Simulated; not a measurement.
# Direct or indirect: ZrO2 (Fm-3m)

Space group Fm-3m (No. 225). a = 5.070 Å, b = 5.070 Å, c = 5.070 Å, α = 90.00°, β = 90.00°, γ = 90.00°
```csv
atom,site,symmetry,x,y,z
Zr,4a,m-3m,0.0000,0.0000,0.0000
O,8c,-43m,0.2500,0.2500,0.7500
```

Method: PBE, independent particles, without spin-orbit coupling, line width 0.1 eV (Gaussian). The band structure gives a fundamental gap of 3.39 eV. The spectrum of vertical transitions near the edge:

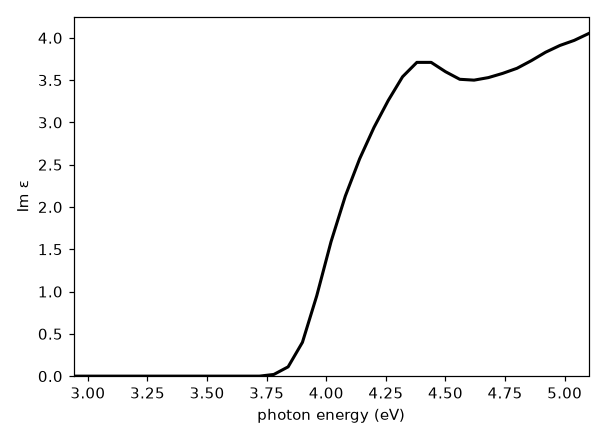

(1) Is the gap direct or indirect, and about where do vertical transitions set in?

## Answers

(1) Indirect, by the band path, whose least direct gap is 3.84 eV. The curves fit this: they stay near zero above 3.39 eV and rise only from about 3.8 eV, though a forbidden direct transition would look alike. Lines are broadened by 0.1 eV, which spreads the edge, and phonons, which would give weak absorption from the fundamental gap up, are left out.

Wall times of the underlying runs (PBE, ZrO2, 3 atoms, k-mesh 8×8×8, cutoff 420 eV), all on 4 threads of Intel Xeon Platinum 8375C at 2.90GHz (Ice Lake), shared host:

| run | dense mesh | wall time |
| --- | --- | --- |
| SCF and bands | – | 1.8 s |
| SCF and optical response | 8×8×8 | 3.1 s |

[Logs are printed without paths, hosts, clocks, repeated set-up lines and the standing remarks that a program may print on its own settings, such as how far it seeks lower states.]
